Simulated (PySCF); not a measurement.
**Polarizability calculation of C2H7Al**

System: C2H7Al, SMILES [CH3][AlH][CH3].
Method: BP86/pc-1, RKS (PySCF 2.14.0).

The geometry comes from this level: PBE0-D4/def2-TZVP.

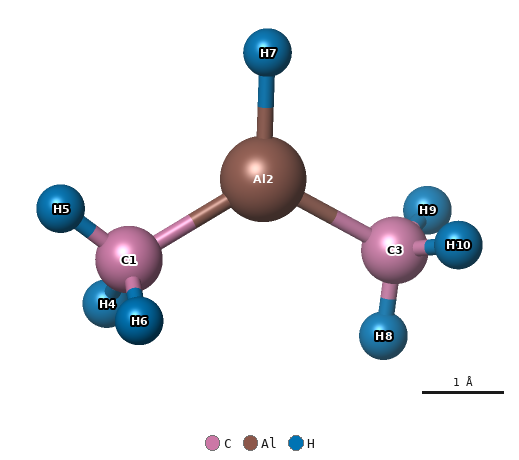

Figure 1. The input geometry (ball-and-stick view, seen at a tilt; atoms are numbered from 1 in the order of the input). Sticks mark near contacts.

## Input file (job.py)
```python
import numpy
from pyscf import gto, dft
from pyscf.prop.polarizability import rks

mol = gto.Mole()
mol.atom = '''
C     -2.303765     1.745351    -1.480222
Al     0.938816     0.041196    -1.013649
C      1.708123    -1.793350     2.097029
H     -3.881497     0.440684    -1.173898
H     -2.526564     2.586090    -3.351996
H     -2.532800     3.257321    -0.082392
H      3.034333     0.148910    -3.177008
H      0.130391    -1.851932     3.427963
H      2.271262    -3.743358     1.689982
H      3.318926    -0.927667     3.069860
'''
mol.max_memory = 1860
mol.charge = 0
mol.verbose = 4
mol.basis = 'pc-1'
mol.unit = 'bohr'
mol.build()

myscf = dft.RKS(mol, xc='bp86')
myscf.grids.level = 4
myscf.conv_tol = 1e-10
myscf.kernel()
if not myscf.converged:
    myscf = myscf.newton().run(myscf.mo_coeff, myscf.mo_occ)

e_final = myscf.e_tot
print(f'total energy: {e_final:.8f} hartree')
pol = rks.Polarizability(myscf)
alpha = pol.polarizability()
print('isotropic polarizability %.4f bohr^3' % (numpy.trace(alpha) / 3))
alpha_w = pol.polarizability_with_freq(freq=0.0774)
```

Run as:
```bash
OMP_NUM_THREADS=1 python job.py
```

## The program's output
```
PySCF version 2.14.0

[INPUT] num. atoms = 10
[INPUT] num. electrons = 32
[INPUT] charge = 0
[INPUT] spin (= nelec alpha-beta = 2S) = 0
[INPUT] symmetry False subgroup None
[INPUT] Mole.unit = bohr
[INPUT] Symbol           X                Y                Z      unit          X                Y                Z       unit  Magmom
[INPUT]  1 C     -1.219099937315   0.923599974256  -0.783299749502 AA   -2.303765000000   1.745351000000  -1.480222000000 Bohr   0.0
[INPUT]  2 Al     0.496800032447   0.021799984381  -0.536399950672 AA    0.938816000000   0.041196000000  -1.013649000000 Bohr   0.0
[INPUT]  3 C      0.903899765048  -0.948999951203   1.109699957438 AA    1.708123000000  -1.793350000000   2.097029000000 Bohr   0.0
[INPUT]  4 H     -2.053999756654   0.233199930017  -0.621200069545 AA   -3.881497000000   0.440684000000  -1.173898000000 Bohr   0.0
[INPUT]  5 H     -1.337000090731   1.368499893388  -1.773799894295 AA   -2.526564000000   2.586090000000  -3.351996000000 Bohr   0.0
[INPUT]  6 H     -1.340300039818   1.723700041851  -0.043599968762 AA   -2.532800000000   3.257321000000  -0.082392000000 Bohr   0.0
[INPUT]  7 H      1.605699873943   0.078799778478  -1.681200232511 AA    3.034333000000   0.148910000000  -3.177008000000 Bohr   0.0
[INPUT]  8 H      0.068999945709  -0.980000210573   1.813999899477 AA    0.130391000000  -1.851932000000   3.427963000000 Bohr   0.0
[INPUT]  9 H      1.201900090429  -1.980899745915   0.894299961265 AA    2.271262000000  -3.743358000000   1.689982000000 Bohr   0.0
[INPUT] 10 H      1.756300003930  -0.490900235723   1.624499952715 AA    3.318926000000  -0.927667000000   3.069860000000 Bohr   0.0

nuclear repulsion = 96.4504416086991
number of shells = 23
number of NR pGTOs = 137
number of NR cGTOs = 81
basis = pc-1
ecp = {}

******** <class 'pyscf.dft.rks.RKS'> ********
method = RKS
initial guess = minao
damping factor = 0
level_shift factor = 0
DIIS = <class 'pyscf.scf.diis.CDIIS'>
diis_start_cycle = 1
diis_space = 8
diis_damp = 0
SCF conv_tol = 1e-10
SCF conv_tol_grad = None
SCF max_cycles = 50
direct_scf = True
direct_scf_tol = 1e-13
XC library pyscf.dft.libxc version 7.0.0
    S. Lehtola, C. Steigemann, M. J.T. Oliveira, and M. A.L. Marques.,  SoftwareX 7, 1–5 (2018)
XC functionals = bp86
    A. D. Becke.,  Phys. Rev. A 38, 3098 (1988)
    J. P. Perdew.,  Phys. Rev. B 33, 8822 (1986)
radial grids:
    Treutler-Ahlrichs [JCP 102, 346 (1995); DOI:10.1063/1.469408] (M4) radial grids

becke partition: Becke, JCP 88, 2547 (1988); DOI:10.1063/1.454033
pruning grids: <function nwchem_prune>
grids dens level: 4
symmetrized grids: False
atomic radii adjust function: <function treutler_atomic_radii_adjust>
small_rho_cutoff = 0
Set gradient conv threshold to 1e-05
Initial guess from minao.
tot grids = 195864
init E= -322.633368653025
  HOMO = -0.325775612025704  LUMO = -0.0923504020098909  gap/eV = 6.35182
cycle= 1 E= -322.743958998628  delta_E= -0.111  |g|= 0.64  |ddm|= 2.64
  HOMO = -0.143298674558316  LUMO = -0.0420620559513178  gap/eV = 2.75479
cycle= 2 E= -322.577629349061  delta_E= 0.166  |g|= 0.974  |ddm|= 1.55
  HOMO = -0.238358810172719  LUMO = -0.060712527761988  gap/eV = 4.83400
cycle= 3 E= -322.856614236082  delta_E= -0.279  |g|= 0.0514  |ddm|= 1.06
  HOMO = -0.241741686171283  LUMO = -0.060761792454294  gap/eV = 4.92471
cycle= 4 E= -322.857798188972  delta_E= -0.00118  |g|= 0.0118  |ddm|= 0.13
  HOMO = -0.242498359927738  LUMO = -0.0612529535263597  gap/eV = 4.93194
cycle= 5 E= -322.85786273838  delta_E= -6.45e-05  |g|= 0.00218  |ddm|= 0.024
  HOMO = -0.242444284442819  LUMO = -0.0611011845670295  gap/eV = 4.93460
cycle= 6 E= -322.857864149728  delta_E= -1.41e-06  |g|= 0.000774  |ddm|= 0.0035
  HOMO = -0.242486106814054  LUMO = -0.0611481992369236  gap/eV = 4.93446
cycle= 7 E= -322.857864270425  delta_E= -1.21e-07  |g|= 0.000395  |ddm|= 0.00116
  HOMO = -0.242506820016707  LUMO = -0.0611691795194513  gap/eV = 4.93445
cycle= 8 E= -322.857864316434  delta_E= -4.6e-08  |g|= 3.26e-05  |ddm|= 0.000435
  HOMO = -0.242505024759431  LUMO = -0.0611649295396397  gap/eV = 4.93452
cycle= 9 E= -322.857864316814  delta_E= -3.8e-10  |g|= 8.43e-06  |ddm|= 6.04e-05
  HOMO = -0.242506050104362  LUMO = -0.061165944894892  gap/eV = 4.93452
cycle= 10 E= -322.857864316842  delta_E= -2.82e-11  |g|= 6.67e-07  |ddm|= 1.29e-05
  HOMO = -0.242505953732875  LUMO = -0.0611658367152232  gap/eV = 4.93452
```

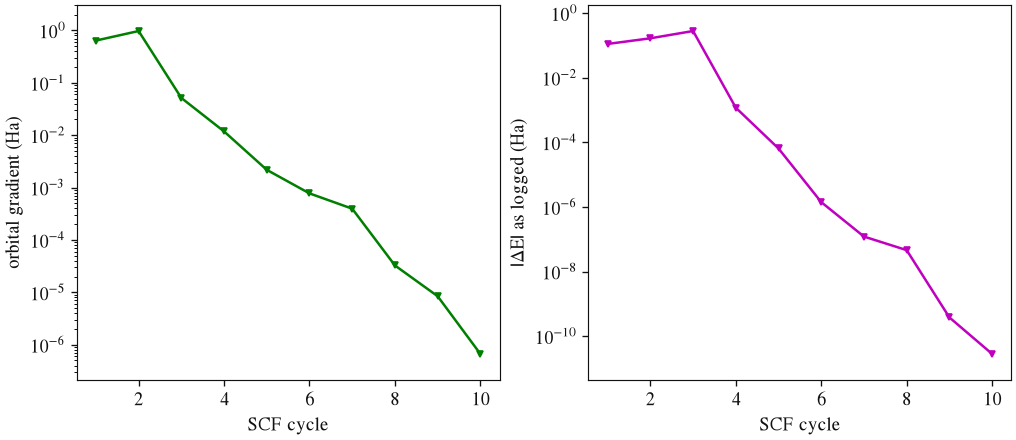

Figure 2. Convergence of the self-consistent field: orbital gradient and size of the energy change against the SCF cycle. The residual falls almost steadily, with no more than small rises.

```
Extra cycle  E= -322.857864316842  delta_E= -5.68e-13  |g|= 4.82e-07  |ddm|= 1.68e-06
converged SCF energy = -322.857864316842
total energy: -322.85786432 hartree
Isotropic polarizability 47.8166633077
Polarizability anisotropy 6.82466996924
isotropic polarizability 47.8167 bohr^3
```

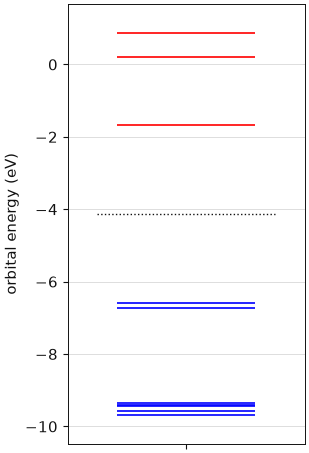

Figure 3. Orbital energies near the frontier; the dotted line parts filled from empty levels, and levels within 0.02 eV of each other stand side by side. Highest filled −6.60 eV, lowest empty −1.66 eV, 4.94 eV apart.

## Key numbers

```json
{"quantity": "outcome", "value": "converged"}
{"quantity": "total energy", "value": "−322.857864 hartree"}
{"quantity": "basis functions", "value": "81"}
{"quantity": "HOMO", "value": "−6.60 eV"}
{"quantity": "LUMO", "value": "−1.66 eV"}
{"quantity": "dipole moment", "value": "0.71 D"}
{"quantity": "hardware", "value": "1 thread of AMD EPYC 7571, 16 GiB of memory available, shared host"}
{"quantity": "wall time", "value": "9.3 min"}
{"quantity": "peak memory", "value": "0.48 GiB"}
```
